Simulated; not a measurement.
# Zone-centre vibrations of Be₂C

Be₂C in the cubic space group Fm3̄m, a = 4.268 Å. The modes were computed with LDA by linear response, at the computed lattice constants. Each line is drawn with a width of 6 cm⁻¹, chosen for the plot; the lines are those of transverse modes, and the longitudinal ones of polar modes lie higher.

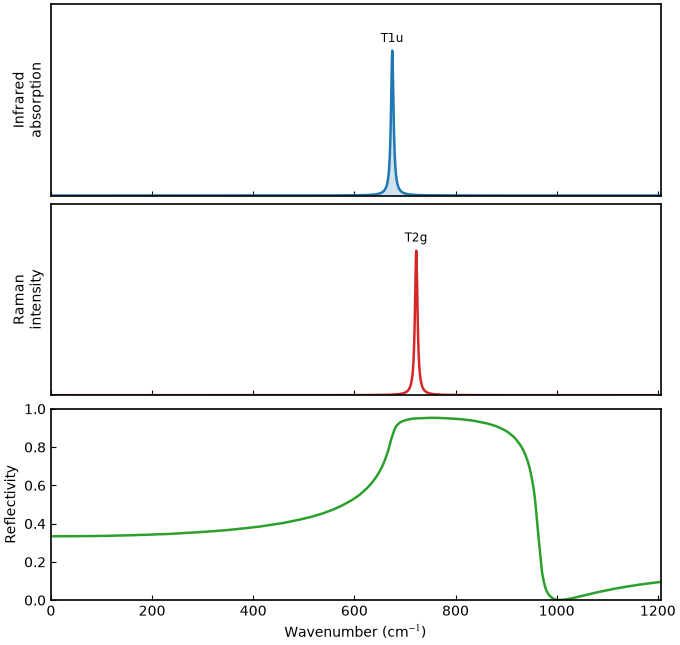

**At which wavenumber is the strongest infrared line?** 675.0 cm⁻¹.

**How many lines does the infrared spectrum show, counting those above 3 % of the strongest?** One, although there are 6 optical modes at the zone centre.

**Is there a mode that shows in both spectra, and what does that say about the crystal?** No. That fits a crystal with a centre of inversion.

```
frequency (cm⁻¹)  modes  symmetry  infrared (strongest = 100)  Raman (strongest = 100)
           675.0      3       T1u                         100                        0
           722.3      3       T2g                           0                      100
```

More than 80 % of the light is reflected from about 670 to 930 cm⁻¹: the reststrahlen band. The reflectivity treats each mode as an oscillator whose damping is assumed to be 2 % of its frequency.

The run (DFPT phonons and Raman tensors, LDA, Be2C, 3 atoms, k-mesh 12×12×12, cutoff 420 eV) took 22 s on 4 threads of Intel Xeon Platinum 8488C (Sapphire Rapids), shared host.
